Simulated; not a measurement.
**EuHfO3: which magnetic order is lowest**

A self-consistent run ends on one state, which hangs on the start. Several orders of EuHfO3 are therefore started and their energies compared.

Method: PBEsol with U = 6 eV on Eu f; plane-wave spin-polarised DFT, collinear, default PAW files, self-consistent single point.

### 1. The starting structure

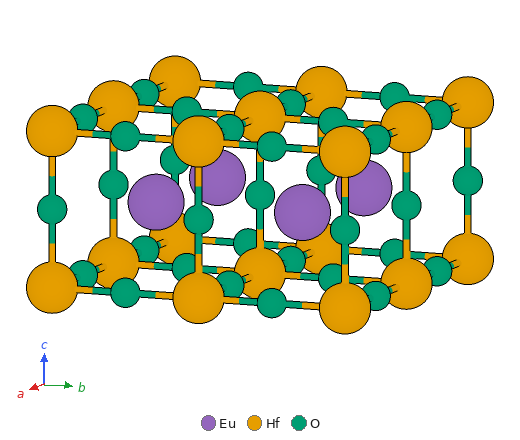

The cell as given, slightly off an axis (europium purple, hafnium orange, oxygen teal). 2×2×1 cells are drawn. Some periodic images of atoms are drawn too.

### 2. Start 1: ferro +

A self-consistent run from these starting moments shows which magnetic state they lead to.

All moments start parallel, the simplest order.

Contents of input.yaml:

```yaml
crystal:
  lattice:
    - [4.0976867235, 0.0, 0.0]
    - [0.0, 4.0976867235, 0.0]
    - [0.0, 0.0, 4.0976867235]
  atoms:
    - { symbol: Eu, position: [0.5, 0.5, 0.5], spin: 7.0 }
    - { symbol: Hf, position: [0.0, 0.0, 0.0] }
    - { symbol: O, position: [0.5, 0.0, 0.0] }
    - { symbol: O, position: [0.0, 0.5, 0.0] }
    - { symbol: O, position: [0.0, 0.0, 0.5] }
magnetization:
  spin_polarized: true
kpoints:
  mp_grid: { grid: [8, 8, 8] }
hamiltonian:
  xc: pbesol
  hubbard:
    sites: [{ species: Eu, l: f, u_eff: 6.0 }]
    projectors: ortho-atomic
scf:
  occupations: { method: fermi_dirac, width: 0.05 }
  lower_state_search: "off"
checkpoint:
  write: ground.run
  compress: false
  write_wavefunctions: false
  write_every: 100000
```

The run is started by

```
$ dft run input.yaml --threads 4 --pin off --max-ram 8192MiB --backend cpu --events-out ev --progress --plain --runs-dir out
```

Numbers of over 12 decimals in the logs are rounded to 6 here.

The program printed:

```text
Engine: dft, x86_64-unknown-linux-gnu
Pseudopotentials: kind: paw
Pseudopotential: Eu, paw, valence charge 17, recommended cutoff 420 eV (normal), Eu.paw
Pseudopotential: Hf, paw, valence charge 26, recommended cutoff 420 eV (normal), Hf.paw
Pseudopotential: O, paw, valence charge 6, recommended cutoff 420 eV (normal), O.paw
Functional definition: PBEsol
  exchange = pbesol_x
  correlation = pbesol_c
Crystal: 5 atoms, lattice volume = 68.804 Å³
Basis set: ecut = 420 eV, 1357 PW (Γ)
Bands: 41, of which v1, the nominal top of the filled ones, is band 31 counted from 1 (30 counted from 0)
Symmetry: 48 space group operations
Space group: Pm-3m (ITA 221), of the structure as read, at distance tolerance 4.1e-5 Å
Magnetic group: BNS 221.92 (UNI 1594), of the structure as read, at distance tolerance 4.1e-5 Å
k-points: 35 of 512
Non-local potential: Eu, projectors of the file, l = 0: 3, l = 1: 2, l = 2: 2, l = 3: 3
Non-local potential: Hf, projectors of the file, l = 0: 3, l = 1: 2, l = 2: 2, l = 3: 3
Non-local potential: O, projectors of the file, l = 0: 2, l = 1: 2, l = 2: 1
PAW form: soft (Blöchl's): semilocal exchange-correlation on the pseudo side does not see the compensation charge
PAW frozen core: Eu, regenerated for the run's functional, and the local potential with it (the file was generated under x = pbe(κ = 0.804, μ = 0.219515), c = pbe(β = 0.066725))
PAW frozen core: Hf, regenerated for the run's functional, and the local potential with it (the file was generated under x = pbe(κ = 0.804, μ = 0.219515), c = pbe(β = 0.066725))
PAW frozen core: O, regenerated for the run's functional, and the local potential with it (the file was generated under x = pbe(κ = 0.804, μ = 0.219515), c = pbe(β = 0.066725))
PAW one-centre angular grid: Eu, 590 points (default); XC on 64 Gauss nodes
PAW one-centre angular grid: Hf, 590 points (default); XC on 64 Gauss nodes
PAW one-centre angular grid: O, 110 points (default); XC on 64 Gauss nodes
Initial density: superposition of atomic densities (chi_scale 0.1, normalization cell, long waves kept (reshape's long-wave potential 0.01 eV rms))
Starting moments: Σ|m| = 7 μB on 1 of 5 sites
Initial wavefunctions: pseudopotential atomic-orbital guess
Functional: x = pbesol(κ = 0.804, μ = 0.123457), c = pbesol(β = 0.046)
SCF iter   1: F=—  HF=-25956.807209 eV  |F-HF|=—  |Δ(HF+E_count)|=         —  Δρ=2.04e-1 (↑1.30e-1 ↓2.04e-1)  dr2=4.17e1  dr2_m=1.39e1  M=5.848 μB ∫|m|=6.003 μB  β_m=0.30  ethr=3.10e-3  ⟨swp⟩=6.0  Hψ=10326  notcnv=0  defer=1
preconditioner: auto → Kerker (q_TF=auto, 2.674 Å⁻¹)  [metal: Δε(μ)=0.005 eV  Ē_g=16.508 eV  σ=0.050 eV  W_gap=0.02  n_scr=26 (ndim 8)  ℏωp=32.0 eV  f_vac=0.000  D(μ)=14.17/eV (n_scr^D=250)]
spin=Collinear: Kerker preconditioning applied to the charge; magnetization (m = ρ↑ − ρ↓) channel mixes plain (no charge-response kernel on spin).
SCF iter   2: F=—  HF=-25955.579255 eV  |F-HF|=—  |Δ(HF+E_count)|=    1.23e0  Δρ=2.22e-1 (↑2.22e-1 ↓1.43e-1)  dr2=7.60e0  dr2_m=2.02e1  M=7.000 μB ∫|m|=7.178 μB  β_m=1.00  ethr=3.10e-3  ⟨swp⟩=3.8  Hψ=6959  notcnv=0  defer=193
preconditioner: auto → Resta (q_TF=auto, 2.674 Å⁻¹)  ε∞=4.6  [insulator: Δε(μ)=1.950 eV  Ē_g=17.935 eV  σ=0.050 eV  W_gap=1.00  n_scr=26 (ndim 8)  ℏωp=33.8 eV  f_vac=0.000  D(μ)=0.00/eV (n_scr^D=0)  ε∞_Penn≈4.6]
spin=Collinear: Resta preconditioning applied to the charge; magnetization (m = ρ↑ − ρ↓) channel mixes plain (no charge-response kernel on spin).
SCF iter   3: F=—  HF=-25949.780728 eV  |F-HF|=—  |Δ(HF+E_count)|=    5.80e0  Δρ=5.15e-2 (↑5.15e-2 ↓2.63e-2)  dr2=3.22e0  dr2_m=4.81e-1  M=7.000 μB ∫|m|=7.102 μB  β_m=1.00  ethr=3.10e-3  ⟨swp⟩=3.7  Hψ=7590  notcnv=0  defer=250
SCF iter   4: F=—  HF=-25950.196366 eV  |F-HF|=—  |Δ(HF+E_count)|=   4.16e-1  Δρ=2.39e-2 (↑2.39e-2 ↓8.40e-3)  dr2=8.67e-1  dr2_m=6.95e-2  M=6.999 μB ∫|m|=7.088 μB  β_m=0.30  ethr=3.10e-3  ⟨swp⟩=3.6  Hψ=6451  notcnv=0  defer=241
SCF iter   5: F=—  HF=-25952.074827 eV  |F-HF|=—  |Δ(HF+E_count)|=    1.88e0  Δρ=5.96e-3 (↑5.28e-3 ↓5.96e-3)  dr2=7.57e-2  dr2_m=3.49e-3  M=7.000 μB ∫|m|=7.106 μB  β_m=1.00  ethr=1.42e-3  ⟨swp⟩=3.5  Hψ=5499  notcnv=0  defer=230
SCF iter   6: F=—  HF=-25952.825037 eV  |F-HF|=—  |Δ(HF+E_count)|=   7.50e-1  Δρ=4.80e-3 (↑4.71e-3 ↓4.80e-3)  dr2=4.00e-2  dr2_m=3.49e-4  M=7.000 μB ∫|m|=7.111 μB  β_m=1.00  ethr=1.24e-4  ⟨swp⟩=3.1  Hψ=6157  notcnv=0  defer=233
SCF iter   7: F=—  HF=-25953.303315 eV  |F-HF|=—  |Δ(HF+E_count)|=   4.78e-1  Δρ=2.44e-3 (↑2.44e-3 ↓1.98e-3)  dr2=1.04e-2  dr2_m=1.97e-4  M=7.000 μB ∫|m|=7.110 μB  β_m=1.00  ethr=6.55e-5  ⟨swp⟩=3.0  Hψ=5472  notcnv=0  defer=235
SCF iter   8: F=—  HF=-25953.503074 eV  |F-HF|=—  |Δ(HF+E_count)|=   2.00e-1  Δρ=9.16e-4 (↑7.89e-4 ↓9.16e-4)  dr2=1.37e-3  dr2_m=9.86e-5  M=7.000 μB ∫|m|=7.106 μB  β_m=1.00  ethr=1.71e-5  ⟨swp⟩=2.5  Hψ=5668  notcnv=0  defer=236
SCF iter   9: F=—  HF=-25953.593537 eV  |F-HF|=—  |Δ(HF+E_count)|=   9.05e-2  Δρ=5.83e-4 (↑4.91e-4 ↓5.83e-4)  dr2=4.08e-4  dr2_m=4.15e-5  M=7.000 μB ∫|m|=7.106 μB  β_m=0.30  ethr=2.25e-6  ⟨swp⟩=2.2  Hψ=5126  notcnv=0  defer=236
Mixer restart at iter 9: flushing history
spin-set hold released at iteration 9 (site moments contracting): the magnetisation degrees of freedom join the quasi-Newton model from the next iteration; the mixer history was flushed
SCF iter  10: F=—  HF=-25953.634061 eV  |F-HF|=—  |Δ(HF+E_count)|=   4.05e-2  Δρ=6.52e-4 (↑4.03e-4 ↓6.52e-4)  dr2=2.51e-4  dr2_m=9.38e-5  M=7.000 μB ∫|m|=7.105 μB  β_m=0.64  ethr=6.69e-7  ⟨swp⟩=2.1  Hψ=4426  notcnv=0  defer=236
SCF iter  11: F=—  HF=-25953.674687 eV  |F-HF|=—  |Δ(HF+E_count)|=   4.06e-2  Δρ=4.68e-4 (↑4.68e-4 ↓3.30e-4)  dr2=2.63e-5  dr2_m=9.35e-5  M=7.000 μB ∫|m|=7.104 μB  β_m=0.82  ethr=4.11e-7  ⟨swp⟩=3.0  Hψ=6227  notcnv=0  defer=236
SCF iter  12: F=—  HF=-25953.674749 eV  |F-HF|=—  |Δ(HF+E_count)|=   6.25e-5  Δρ=8.33e-5 (↑4.06e-5 ↓8.33e-5)  dr2=3.95e-6  dr2_m=1.77e-6  M=7.000 μB ∫|m|=7.104 μB  β_m=0.87  ethr=4.31e-8  ⟨swp⟩=2.1  Hψ=4856  notcnv=0  defer=236
SCF iter  13: F=—  HF=-25953.674755 eV  |F-HF|=—  |Δ(HF+E_count)|=   5.37e-6  Δρ=1.11e-4 (↑1.11e-4 ↓1.09e-5)  dr2=6.63e-6  dr2_m=1.92e-6  M=7.000 μB ∫|m|=7.104 μB  β_m=0.69  ethr=6.48e-9  ⟨swp⟩=2.5  Hψ=4832  notcnv=0  defer=236
SCF iter  14: F=—  HF=-25953.674751 eV  |F-HF|=—  |Δ(HF+E_count)|=   4.01e-6  Δρ=4.41e-5 (↑4.41e-5 ↓6.64e-6)  dr2=1.06e-6  dr2_m=3.12e-7  M=7.000 μB ∫|m|=7.104 μB  β_m=0.84  ethr=6.48e-9  ⟨swp⟩=2.4  Hψ=4726  notcnv=0  defer=236
SCF iter  15: F=—  HF=-25953.674750 eV  |F-HF|=—  |Δ(HF+E_count)|=   6.75e-7  Δρ=9.81e-6 (↑9.81e-6 ↓3.12e-6)  dr2=7.16e-8  dr2_m=1.51e-8  M=7.000 μB ∫|m|=7.104 μB  β_m=0.75  ethr=1.64e-10  ⟨swp⟩=10.5  Hψ=13185  notcnv=0
SCF iter  16: F=-25953.674750 eV  HF=-25953.674750 eV  |F-HF|=2.69e-9  |Δ(HF+E_count)|=   5.49e-8  Δρ=1.81e-6 (↑1.81e-6 ↓1.04e-6)  dr2=3.03e-9  dr2_m=6.85e-10  M=7.000 μB ∫|m|=7.104 μB  ethr=1.17e-10  ⟨swp⟩=3.5  Hψ=7152  notcnv=0
SCF 1 converged in 16 iterations: F = -25953.674750 eV  dr2 = 3.03e-9
  greatest PAW one-centre occupation: 1.000 electrons in one spin orbital (limit 2), on the Eu atom at site 0 (counted from 0), in its partial waves of l = 0
SCF converged after 16 iterations
Magnetization: 7.0000 μB (34.0000 up, 27.0000 down)
Absolute magnetization: 7.1042 μB (∫|ρ↑−ρ↓|, with the PAW one-centre terms)
Spin contamination: 0.0066 ħ² per cell (⟨S²⟩ above its minimum at these occupations)
Per-site moments (μB) at R_I (Å): [(6.882838, 1.195220), (0.00235102, 0.845148), (-0.017149, 0.845148), (-0.017149, 0.845148), (-0.017149, 0.845148)]
Free energy (F): -25953.674750 eV
Harris-Foulkes:  -25953.674750 eV  (|F-HF|=2.69e-9)
Internal energy: -25953.674750 eV  (E = F + TS)
E sigma→0 (E₀):  -25953.674750 eV
Fermi energy:    14.684900 eV
--- Per-component energies (eV) ---
  E_band       = 35.334941
  E_kinetic    = 1296.042353
  E_local      = -8628.755864  (includes V_loc(G=0)·N_el)
  E_nonlocal   = -602.686455
  E_hartree    = 3830.888334
  E_xc         = -691.796119
  E_vxc        = -748.367138  (∫ρ·V_xc dr)
  E_hubbard    = 0.114008  (on-site DFT+U / exact-exchange correction)
  E_vhub       = -20.737849  (the Hubbard potential's part of the band-sum identity)
  E_paw        = -13559.415360  (= ΣΔE_a)
  E_vpaw       = 1078.055354  (= ΣTr[D̂ρ^β])
  E_aug_tail   = 0.007402  (compensation charges beyond the density's cutoff)
  E_ewald      = -7600.016836
  E_core_change = 1.943786  (= ΣΔE_core)
  E_smearing   = -0.000000  (= −TS)
  E_closure    = 0.000000  (closes the sum)
  Σ components = -25953.674750   (vs F -25953.674750, Δ=0.00e0)
Occupation matrices written to <dir>
```

Elapsed: 3.6 s, on 4 threads of Intel Xeon 6975P-C (Granite Rapids), shared host; peak memory 0.59 GiB.

Site moment by atom:

```tsv
atom	site moment (μB)
Eu1	6.88
Hf2	0.00
O3	-0.02
O4	-0.02
O5	-0.02
```

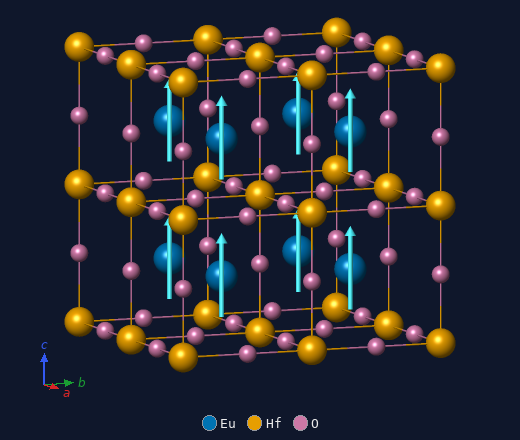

Site moment as arrows, the longest 6.88 μB. Up and down stand for the sign. Arrows give size and sign along the axis of quantisation, drawn up and down the page. 2×2×2 cells are drawn. Some periodic images of atoms are drawn too.

The run ends ferromagnetic, with moments up to 6.88 μB.

### 3. Start 2: antiferro q=(1/2,1/2,1/2) +−

Wavevectors q are in fractions of the reciprocal vectors of the first cell as typed.

Now an order with opposed moments, at the same cutoff and smearing.

The cell is doubled to 10 atoms to hold this order.

input.yaml, the sections that differ from step 2:

```yaml
crystal:
  lattice:
    - [8.195373447, 0.0, 0.0]
    - [4.0976867235, 4.0976867235, 0.0]
    - [4.0976867235, 0.0, 4.0976867235]
  atoms:
    - { symbol: Eu, position: [0.75, 0.5, 0.5], spin: 7.0 }
    - { symbol: Eu, position: [0.25, 0.5, 0.5], spin: -7.0 }
    - { symbol: Hf, position: [0.0, 0.0, 0.0] }
    - { symbol: Hf, position: [0.5, 0.0, 0.0] }
    - { symbol: O, position: [0.25, 0.0, 0.0] }
    - { symbol: O, position: [0.75, 0.0, 0.0] }
    - { symbol: O, position: [0.75, 0.5, 0.0] }
    - { symbol: O, position: [0.25, 0.5, 0.0] }
    - { symbol: O, position: [0.75, 0.0, 0.5] }
    - { symbol: O, position: [0.25, 0.0, 0.5] }
kpoints:
  mp_grid: { grid: [4, 8, 8] }
# magnetization, hamiltonian, scf, checkpoint: as in step 2
```

The program printed:

```text
[...]
Crystal: 10 atoms, lattice volume = 137.609 Å³
Basis set: ecut = 420 eV, 2733 PW (Γ)
Bands: 82, of which v1, the nominal top of the filled ones, is band 61 counted from 1 (60 counted from 0)
Symmetry: 48 space group operations
[...]
k-points: 19 of 256
[...]
Starting moments: Σ|m| = 14 μB on 2 of 10 sites
Starting magnetic order: antiferromagnet; a translation exchanges its spin sublattices: spin-degenerate at every k-point
[...]
SCF iter   1: F=—  HF=-51913.715691 eV  |F-HF|=—  |Δ(HF+E_count)|=         —  Δρ=1.71e-1 (↑1.71e-1 ↓1.71e-1)  dr2=8.38e1  dr2_m=2.77e1  M=0.000 μB ∫|m|=11.724 μB  β_m=0.30  ethr=3.10e-3  ⟨swp⟩=5.9  Hψ=5464  notcnv=0  defer=101
[...]
SCF iter  16: F=-51907.347039 eV  HF=-51907.347039 eV  |F-HF|=3.92e-9  |Δ(HF+E_count)|=   6.35e-8  Δρ=1.36e-6 (↑1.36e-6 ↓1.36e-6)  dr2=5.63e-9  dr2_m=1.08e-9  M=0.000 μB ∫|m|=14.117 μB  ethr=8.20e-11  ⟨swp⟩=14.2  Hψ=8007  notcnv=0
SCF 1 converged in 16 iterations: F = -51907.347039 eV  dr2 = 5.63e-9
[...]
SCF converged after 16 iterations
Magnetization: 0.0000 μB (61.0000 up, 61.0000 down)
Absolute magnetization: 14.1218 μB (∫|ρ↑−ρ↓|, with the PAW one-centre terms)
[...]
Per-site moments (μB) at R_I (Å): [(6.880960, 1.195220), (-6.880960, 1.195220), (-2.2357969470572484e-16, 0.845148), (2.235796947057246e-16, 0.845148), (2.662978410475371e-16, 0.845148), (-3.238392961321632e-16, 0.845148), (-1.1395441847202396e-16, 0.845148), (1.1395441847202396e-16, 0.845148), (-1.3321921774434332e-16, 0.845148), (1.3321921774434332e-16, 0.845148)]
Free energy (F): -51907.347039 eV
[...]
Internal energy: -51907.347039 eV  (E = F + TS)
E sigma→0 (E₀):  -51907.347039 eV
Fermi energy:    14.705914 eV
[...]
Occupation matrices written to <dir>
```

The job ended after 4 s (4 threads; peak memory 0.93 GiB).

Site moment by atom:

```tsv
atom	site moment (μB)
Eu1	6.88
Eu2	-6.88
Hf3	0.00
Hf4	0.00
O5	0.00
O6	0.00
O7	0.00
O8	0.00
O9	0.00
O10	0.00
```

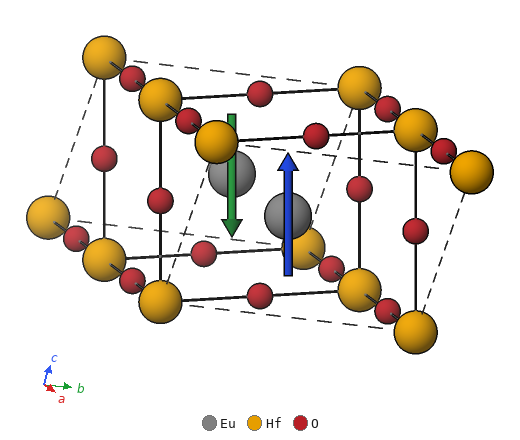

Site moment as arrows, the longest 6.88 μB. Up and down stand for the sign. Arrows give size and sign along the axis of quantisation, drawn up and down the page. The two directions have two colours. Some periodic images of atoms are drawn too.

The run ends antiferromagnetic, with moments up to 6.88 μB, 0.246 meV an atom above the first run in free energy.

(Part 1 of 2 ends here.)

[Logs and program files are shortened in this print: banners, set-up blocks, solver, clock and traceback lines can be left out without a mark of their own.]

[Logs are printed without paths, hosts, clocks, repeated set-up lines and the standing remarks that a program may print on its own settings, such as how far it seeks lower states.]

[Hosts, paths, dates, database ids (printed as entryN), source tags and the programs' standing remarks are cut or masked in the printed files.]

[Where a cell is said to come from a database of computed structures, the database is the Materials Project.]
